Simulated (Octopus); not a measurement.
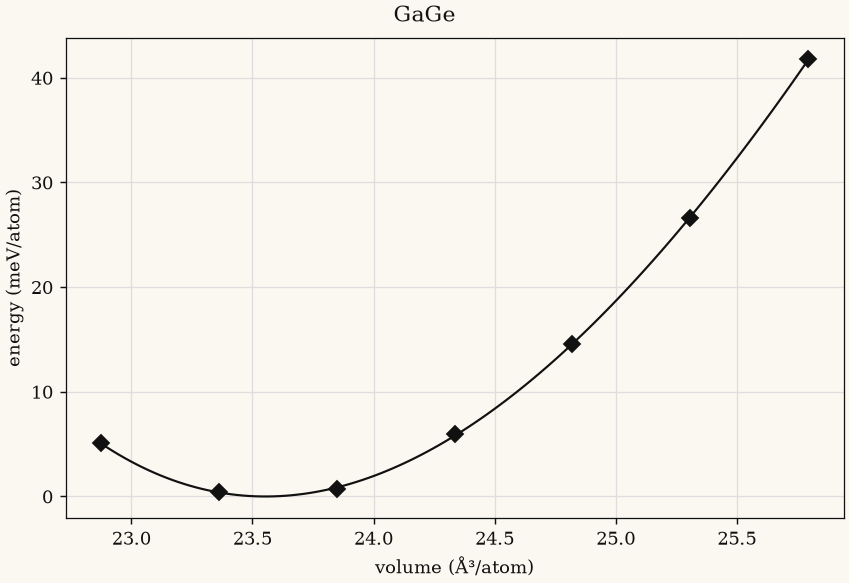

Energy against volume for GaGe, space group F-43m (No. 216).

A third-order Birch–Murnaghan fit gives V0 = 23.55 Å³/atom, B0 = 77.4 GPa and B′ = 5.9. The energy is 5.08 meV/atom at volume 22.87 Å³/atom and 41.76 meV/atom at 25.79 Å³/atom; the lowest computed point is at volume 23.36 Å³/atom (0.39 meV/atom), and no other minimum shows.

Method: DFT on a real-space grid with pseudopotentials, no spin polarisation; energies at scaled volumes of the given cell, shape and fractions fixed, counted from the fit's minimum, third-order Birch-Murnaghan fit (Octopus 16.4). Level: PBEsol.

```json
{"setting": "k mesh", "value": "8×8×8"}
{"setting": "occupations", "value": "Fermi–Dirac"}
{"setting": "smearing width", "value": "0.05 eV"}
{"setting": "potentials", "value": "pseudodojo_pbesol"}
{"setting": "program settings", "value": "grid points 31,31,31"}
```

Cell as given: a = 4.098 Å, b = 4.098 Å, c = 4.098 Å, α = 60.00°, β = 60.00°, γ = 60.00°; 2 atoms.

Time and hardware: 8 timed runs behind this (PBEsol equation of state; inputs of 2 atoms) took 6.1 to 44 min of wall time each (median 6.3 min), on one thread of Arm Neoverse V1. The hosts were shared with other jobs.
